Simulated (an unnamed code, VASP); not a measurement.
## Ga2Cu in two plane-wave programs

Aim: how closely do two programs agree when they are given the same cell, functional and k mesh?

Calculated with the unnamed code; plane waves, with VASP 6.6.1 beside it; single point at PBEsol.

## Step 1: The structure

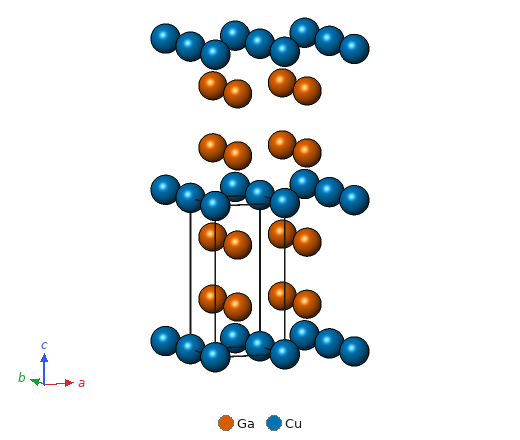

The cell as given, slightly off an axis (gallium orange, copper blue). 2×2×2 cells are drawn. Some periodic images of atoms are drawn too.

## Step 2: unnamed code: single point, PBEsol

The unnamed code runs on its default PAW (the set named soft_2) files.

A single point gives forces, pressure and levels at one fixed geometry, so differences don't come from the geometry; what else differs is listed under the comparison.

Contents of input.yaml:

```yaml
crystal:
  lattice:
    - [2.83, 0.0, 0.0]
    - [0.0, 2.83, 0.0]
    - [0.0, 0.0, 5.839]
  atoms:
    - { symbol: Ga, position: [0.5, 0.5, 0.705] }
    - { symbol: Ga, position: [0.5, 0.5, 0.295] }
    - { symbol: Cu, position: [0.0, 0.0, 0.0] }
hamiltonian:
  xc: pbesol
  pseudopotentials: { kind: paw }
kpoints:
  mp_grid: { grid: [8, 8, 4] }
scf:
  occupations: { method: gaussian, width: 0.05 }
  n_extra_bands: 4
output:
  forces: true
  stress: true
  eigenvalues: true
```

The run is started by

```console
> dft run input.yaml --threads 2 --pin off --max-ram 4608MiB --backend cpu --events-out ev --progress --plain --runs-dir out
```

Numbers of over 12 decimals in the logs are rounded to 6 here.

Output:

```text
scf.n_extra_bands = 4 over 23 filled bands (N_el = 45.0): the run solves 27 bands
Engine: dft, aarch64-unknown-linux-gnu
Pseudopotentials: kind: paw
Pseudopotential: Ga, paw, valence charge 13, recommended cutoff 420 eV (normal), Ga.paw
Pseudopotential: Cu, paw, valence charge 19, recommended cutoff 420 eV (normal), Cu.paw
Functional definition: PBEsol
  exchange = pbesol_x
  correlation = pbesol_c
Crystal: 3 atoms, lattice volume = 46.764 Å³
Basis set: ecut = 420 eV, 927 PW (Γ), exchange–correlation on 40×40×80 points (8 copies of the dense FFT grid, shifted against one another)
Bands: 27, of which v1, the nominal top of the filled ones, is band 23 counted from 1 (22 counted from 0)
Symmetry: 16 space group operations
Space group: P4/mmm (ITA 123), of the structure as read, at distance tolerance 3.6e-5 Å
k-points: 45 of 256
Non-local potential: Ga, projectors of the file, l = 0: 2, l = 1: 2, l = 2: 3, l = 3: 1
Non-local potential: Cu, projectors of the file, l = 0: 3, l = 1: 2, l = 2: 3, l = 3: 1
PAW form: soft (Blöchl's): semilocal exchange-correlation on the pseudo side does not see the compensation charge
PAW frozen core: Ga, regenerated for the run's functional, and the local potential with it (the file was generated under x = pbe(κ = 0.804, μ = 0.219515), c = pbe(β = 0.066725))
PAW frozen core: Cu, regenerated for the run's functional, and the local potential with it (the file was generated under x = pbe(κ = 0.804, μ = 0.219515), c = pbe(β = 0.066725))
PAW one-centre angular grid: Ga, 590 points (default); XC on 64 Gauss nodes
PAW one-centre angular grid: Cu, 590 points (default); XC on 64 Gauss nodes
Initial density: superposition of atomic densities (neutral atoms: chi_scale 0, normalization atom), corrected by the library's trained network
Initial wavefunctions: pseudopotential atomic-orbital guess
Functional: x = pbesol(κ = 0.804, μ = 0.123457), c = pbesol(β = 0.046)
SCF iter   1: F=—  HF=-14075.417777 eV  |F-HF|=—  |Δ(HF+E_count)|=         —  Δρ=1.13e-2  dr2=3.49e-2  ethr=1.77e-3  ⟨swp⟩=5.5  Hψ=4476  notcnv=0
preconditioner: auto → Kerker (q_TF=auto, 2.711 Å⁻¹)  [metal: Δε(μ)=0.037 eV  Ē_g=14.232 eV  σ=0.050 eV  W_gap=0.36  n_scr=16 (ndim 8)  ℏωp=33.0 eV  f_vac=0.005  D(μ)=2.06/eV (n_scr^D=16)]
SCF iter   2: F=—  HF=-14075.410809 eV  |F-HF|=—  |Δ(HF+E_count)|=   6.97e-3  Δρ=1.07e-3  dr2=6.37e-4  ethr=7.75e-5  ⟨swp⟩=2.5  Hψ=2386  notcnv=0  defer=22
SCF iter   3: F=—  HF=-14075.410432 eV  |F-HF|=—  |Δ(HF+E_count)|=   3.77e-4  Δρ=1.27e-3  dr2=6.76e-4  ethr=1.42e-6  ⟨swp⟩=2.0  Hψ=2139  notcnv=0  defer=22
SCF iter   4: F=—  HF=-14075.410260 eV  |F-HF|=—  |Δ(HF+E_count)|=   1.73e-4  Δρ=5.21e-4  dr2=1.20e-4  ethr=1.42e-6  ⟨swp⟩=2.0  Hψ=1401  notcnv=0  defer=22
SCF iter   5: F=—  HF=-14075.410241 eV  |F-HF|=—  |Δ(HF+E_count)|=   1.83e-5  Δρ=1.58e-4  dr2=1.44e-5  ethr=2.66e-7  ⟨swp⟩=2.0  Hψ=1979  notcnv=0  defer=22
SCF iter   6: F=—  HF=-14075.410220 eV  |F-HF|=—  |Δ(HF+E_count)|=   2.12e-5  Δρ=4.78e-5  dr2=1.84e-6  ethr=3.21e-8  ⟨swp⟩=2.0  Hψ=2008  notcnv=0  defer=22
SCF iter   7: F=—  HF=-14075.410221 eV  |F-HF|=—  |Δ(HF+E_count)|=   5.83e-7  Δρ=1.42e-5  dr2=1.18e-7  ethr=4.09e-9  ⟨swp⟩=2.8  Hψ=2006  notcnv=0  defer=22
SCF iter   8: F=-14075.410221 eV  HF=-14075.410221 eV  |F-HF|=3.72e-9  |Δ(HF+E_count)|=   2.02e-8  Δρ=4.18e-6  dr2=1.31e-8  ethr=2.22e-10  ⟨swp⟩=5.5  Hψ=4395  notcnv=0
SCF 1 converged in 8 iterations: F = -14075.410221 eV  dr2 = 1.31e-8
  greatest PAW one-centre occupation: 1.000 electrons in one spin orbital (limit 2), on the Cu atom at site 2 (counted from 0), in its partial waves of l = 0
SCF converged after 8 iterations
Free energy (F): -14075.410221 eV
Harris-Foulkes:  -14075.410221 eV  (|F-HF|=3.72e-9)
Internal energy: -14075.407484 eV  (E = F + TS)
E sigma→0 (E₀):  -14075.408853 eV
Entropy (-TS):   -0.002736 eV (-0.912 meV/atom)
Fermi energy:    12.303148 eV
--- Per-component energies (eV) ---
  E_band       = -468.517501
  E_kinetic    = 531.239901
  E_local      = -8566.890794  (includes V_loc(G=0)·N_el)
  E_nonlocal   = 1241.106992
  E_hartree    = 3913.138187
  E_xc         = -226.757145
  E_vxc        = -232.385382  (∫ρ·V_xc dr)
  E_paw        = -5522.809430  (= ΣΔE_a)
  E_vpaw       = -1267.868506  (= ΣTr[D̂ρ^β])
  E_aug_tail   = 0.000068  (compensation charges beyond the density's cutoff)
  E_ewald      = -5446.367420
  E_core_change = 1.932158  (= ΣΔE_core)
  E_smearing   = -0.002736  (= −TS)
  E_closure    = 0.000000  (closes the sum)
  Σ components = -14075.410221   (vs F -14075.410221, Δ=0.00e0)
--- Forces (eV/Å), atoms counted from 1 ---
  atom   1  Ga     0.00000000     0.00000000     1.12738825
  atom   2  Ga     0.00000000     0.00000000    -1.12738825
  atom   3  Cu    -0.00000000     0.00000000     0.00000000
  max |Σ_I F_I| component: 2.22e-16 eV/Å
--- Stress (GPa, compression-positive) ---
       -5.516144       0.000000       0.000000
        0.000000      -5.516144       0.000000
        0.000000       0.000000      -1.022429
  P = ⅓ Tr σ = -4.0182 GPa (-40.182 kbar)
--- Band table (eV; the first three rows and the last of 45) ---
  k-point 0: bands = [... 19 lower, 8.9614, 8.9614, 9.3125, 18.4260, 18.7188, 18.7188, 20.9874, 22.5686]
  k-point 1: bands = [... 19 lower, 8.9576, 9.2504, 9.3125, 15.5293, 19.0660, 19.0660, 21.5572, 21.5572]
  k-point 2: bands = [... 19 lower, 8.9538, 9.3125, 10.5473, 13.0904, 20.0273, 20.0273, 20.1010, 20.1010]
  k-point 44: bands = [... 19 lower, 9.6547, 11.2891, 11.2891, 12.2114, 12.2114, 13.1796, 15.1234, 15.4077]
```

Elapsed: 3 s, on 2 threads of Arm Neoverse N1, shared host; peak memory 0.33 GiB.

The run ends at a pressure of -4.02 GPa, with forces up to 1.1 eV/Å.

## Step 3: VASP: single point, PBEsol

The same cell, functional, mesh and smearing now go to VASP, with its own data sets and cutoff.

Lines of VASP's logs that name or quote its potential files are left out.

Contents of INCAR:

```
SYSTEM = Ga2Cu
PREC = Accurate
ENCUT = 400
EDIFF = 1E-05
NELM = 100
ISMEAR = 0
SIGMA = 0.05
LREAL = .FALSE.
ALGO = Normal
GGA = PS
NBANDS = 24
LASPH = .TRUE.
LORBIT = 11
LWAVE = .FALSE.
LCHARG = .FALSE.
KPAR = 4
```

Contents of POSCAR:

```
Ga2Cu
1.0
    2.8300000000      0.0000000000      0.0000000000
    0.0000000000      2.8300000000      0.0000000000
    0.0000000000      0.0000000000      5.8390000000
Ga Cu
2 1
Direct
    0.5000000000      0.5000000000      0.7050000000
    0.5000000000      0.5000000000      0.2950000000
    0.0000000000      0.0000000000      0.0000000000
```

Contents of KPOINTS:

```
Automatic mesh
0
Gamma
8 8 4
0 0 0
```

Potentials, in the order of the species: Ga_d and Cu (PBE family, release 64).

The run is started by

```console
> mpirun -np 4 vasp_std
```

Output:

```text
[banner, memory and clock lines left out]
running    4 mpi-ranks, on    1 nodes
 distrk:  each k-point on    1 cores,    4 groups
 distr:  one band on    1 cores,    1 groups

 POSCAR found type information on POSCAR GaCu
 POSCAR found :  2 types and       3 ions
|                                                                             |
|               ----> ADVICE to this user running VASP <----                  |
|                                                                             |
|     You enforced a specific xc type in the INCAR file but a different       |
|     [... a line on the potential file left out ...]
|     I HOPE YOU KNOW WHAT YOU ARE DOING!                                     |
|                                                                             |

 LDA part: xc-table for (Slater+PW92), standard interpolation
 POSCAR, INCAR and KPOINTS ok, starting setup
 FFT: planning ... GRIDC
 FFT: planning ... GRID_SOFT
 FFT: planning ... GRID
 WAVECAR not read
 entering main loop
       N       E                     dE             d eps       ncg     rms          rms(c)
DAV:   1     0.214223104094E+03    0.21422E+03   -0.15416E+04  2272   0.247E+03
DAV:   2     0.673933112358E+01   -0.20748E+03   -0.20238E+03  2184   0.430E+02
DAV:   3    -0.128277690513E+02   -0.19567E+02   -0.19399E+02  2656   0.130E+02
DAV:   4    -0.131623381969E+02   -0.33457E+00   -0.33364E+00  2424   0.184E+01
DAV:   5    -0.131723454687E+02   -0.10007E-01   -0.10006E-01  3048   0.336E+00    0.127E+01
DAV:   6    -0.149696216362E+02   -0.17973E+01   -0.42499E+01  2736   0.122E+02    0.110E+01
DAV:   7    -0.113893443076E+02    0.35803E+01   -0.10172E+01  2936   0.658E+01    0.265E+00
DAV:   8    -0.113247581776E+02    0.64586E-01   -0.24125E+00  3064   0.269E+01    0.235E+00
DAV:   9    -0.112472153785E+02    0.77543E-01   -0.42630E-01  2920   0.113E+01    0.168E-01
DAV:  10    -0.112483515242E+02   -0.11361E-02   -0.16596E-02  2472   0.998E-01    0.109E-01
DAV:  11    -0.112481711620E+02    0.18036E-03   -0.64578E-04  3344   0.374E-01    0.448E-02
DAV:  12    -0.112481329284E+02    0.38234E-04   -0.27413E-04  2368   0.296E-01    0.126E-02
DAV:  13    -0.112481339416E+02   -0.10132E-05   -0.37562E-05  2136   0.800E-02
   1 F= -.11248134E+02 E0= -.11246731E+02  d E =-.280505E-02
```

Hardware: 4 MPI ranks of Intel Xeon 6975P-C (Granite Rapids), shared host.

From OUTCAR (step 3):

```text
ion  position               nearest neighbor table
   1  0.500  0.500  0.705-   2 2.39   3 2.64   3 2.64   3 2.64   3 2.64
   2  0.500  0.500  0.295-   1 2.39   3 2.64   3 2.64   3 2.64   3 2.64
   3  0.000  0.000  0.000-   1 2.64   2 2.64   1 2.64   2 2.64   1 2.64   2 2.64   1 2.64   2 2.64

  LATTYP: Found a simple tetragonal cell.
 ALAT       =     2.8300000000
 C/A-ratio  =     2.0632508834

 Subroutine GETGRP returns: Found 16 space group operations
 (whereof 16 operations were pure point group operations)

The static configuration has the point symmetry D_4h.

 Found     45 irreducible k-points:

   k-points           NKPTS =     45   k-points in BZ     NKDIM =     45   number of bands    NBANDS=     24

   dimension x,y,z NGX =    18 NGY =   18 NGZ =   40
   dimension x,y,z NGXF=    36 NGYF=   36 NGZF=   80

   ENCUT  =  400.0 eV  29.40 Ry    5.42 a.u.   4.62  4.62  9.52*2*pi/ulx,y,z

   NELECT =      37.0000    total number of electrons

 k-points in reciprocal lattice and weights: Automatic mesh
   0.00000000  0.00000000  0.00000000       0.004
   0.12500000  0.00000000  0.00000000       0.016
   0.25000000  0.00000000  0.00000000       0.016
   0.37500000  0.00000000  0.00000000       0.016
   0.50000000  0.00000000  0.00000000       0.008
   0.12500000  0.12500000  0.00000000       0.016
   0.25000000  0.12500000  0.00000000       0.031
   0.37500000  0.12500000  0.00000000       0.031
   0.50000000  0.12500000  0.00000000       0.016
[...]
0.50000000  0.37500000  0.50000000       0.016
   0.50000000  0.50000000  0.50000000       0.004

 average (electrostatic) potential at core
       1 -63.7355       2 -63.7355       3 -65.1698

 E-fermi :   6.6211

 k-point     1 :       0.0000    0.0000    0.0000
  band No.  band energies     occupation
    ...
     14       2.4551      2.00000
     15       3.2058      2.00000
     16       3.2506      2.00000
     17       3.2506      2.00000
     18       3.5961      2.00000
     19      12.7621      0.00000
     20      13.0500      0.00000
     21      13.0500      0.00000
     22      15.3315      0.00000
     23      16.9440      0.00000
    ...

 k-point     2 :       0.1250    0.0000    0.0000
  band No.  band energies     occupation
    ...
     14       2.5077      2.00000
     15       3.2340      2.00000
     16       3.2397      2.00000
     17       3.2662      2.00000
     18       3.5313      2.00000
     19      10.3704      0.00000
     20      13.1024      0.00000
     21      13.3994      0.00000
     22      14.0625      0.00000
     23      15.2857      0.00000
    ...

 k-point     3 :       0.2500    0.0000    0.0000
  band No.  band energies     occupation
    ...
     14       2.6107      2.00000
     15       3.2730      2.00000
     16       3.2742      2.00000
     17       3.3040      2.00000
     18       3.3818      2.00000
     19       6.9019      0.00000
     20      10.4530      0.00000
     21      12.5703      0.00000
     22      14.1158      0.00000
     23      14.3908      0.00000
    ...

  Total       -1.7479641     -1.7479641     -0.3770927      0.0000000      0.0000000      0.0000000
  in kB      -59.8868872    -59.8868872    -12.9195476      0.0000000      0.0000000      0.0000000
  external PRESSURE =     -44.2311073 kB  Pullay stress =       0.0000000 kB

  energy-cutoff  :      400.00
  volume of cell :       46.76
      direct lattice vectors                 reciprocal lattice vectors
     2.830000000  0.000000000  0.000000000     0.353356890  0.000000000  0.000000000
     0.000000000  2.830000000  0.000000000     0.000000000  0.353356890  0.000000000
     0.000000000  0.000000000  5.839000000     0.000000000  0.000000000  0.171262202

 POSITION                                       TOTAL-FORCE (eV/Angst)
 -----------------------------------------------------------------------------------
      1.41500      1.41500      4.11649         0.000000      0.000000      1.102989
      1.41500      1.41500      1.72251         0.000000      0.000000     -1.102989
      0.00000      0.00000      0.00000         0.000000      0.000000      0.000000
 -----------------------------------------------------------------------------------
    total drift:                                0.000000      0.000000     -0.000000

  FREE ENERGIE OF THE ION-ELECTRON SYSTEM (eV)
  ---------------------------------------------------
  free  energy   TOTEN  =       -11.2481339416 eV

  energy  without entropy=      -11.2453288903  energy(sigma->0) =      -11.24673142

 total charge
# of ion       s       p       d       tot
------------------------------------------
    1        0.925   0.748   9.971  11.644
    2        0.925   0.748   9.971  11.644
    3        0.412   0.394   9.154   9.960
--------------------------------------------------
tot          2.262   1.889  29.097  33.248

[... 3 further parts left out ...]
```

The run ends at a pressure of -4.42 GPa, with forces up to 1.1 eV/Å.

## Step 4: Differences

Known differences besides the PAW data sets themselves: the data sets hold 45 valence electrons in the unnamed code (default PAW (the set named soft_2) files) and 37 in VASP; the cutoff is 420 eV in the unnamed code and 400 eV in VASP; the unnamed code makes its cores anew for this functional, VASP keeps those of its PBE data sets. Total energies have different zeros and are not compared.

The two programs side by side:

```csv
quantity,unnamed code,VASP,difference
pressure (GPa),-4.02,-4.42,+0.40
```

Forces (eV/Å; atoms numbered as in POSCAR):

```csv
atom,"unnamed code x, y, z","VASP x, y, z"
Ga1,"0.000, 0.000, 1.127","0.000, 0.000, 1.103"
Ga2,"0.000, 0.000, -1.127","0.000, 0.000, -1.103"
Cu3,"0.000, 0.000, 0.000","0.000, 0.000, 0.000"
```

The forces differ by 12 meV/Å r.m.s., which is 2.2 % of the r.m.s. force of 0.52 eV/Å (both taken over all components). The unnamed code's pressure holds a Pulay correction of 0.06 GPa; VASP's holds none.

## Step 5: Summary of results

```json
{
 "r.m.s. force difference (single point, PBEsol)": "2.2 % of the r.m.s. force"
}
```

In words: The r.m.s. force difference is 2.2 % of the r.m.s. force (single point, PBEsol), within the 3 % picked in this series as the mark of a large difference. Differences of this kind measure data sets and numerical settings, not the functional's error against experiment.

[Lines on the potential files, build, host, timing and source positions are cut from VASP's logs without a mark.]

[Logs are printed without paths, hosts, clocks, repeated set-up lines and the standing remarks that a program may print on its own settings, such as how far it seeks lower states.]

[Hosts, paths, dates, database ids (printed as entryN), source tags and the programs' standing remarks are cut or masked in the printed files.]
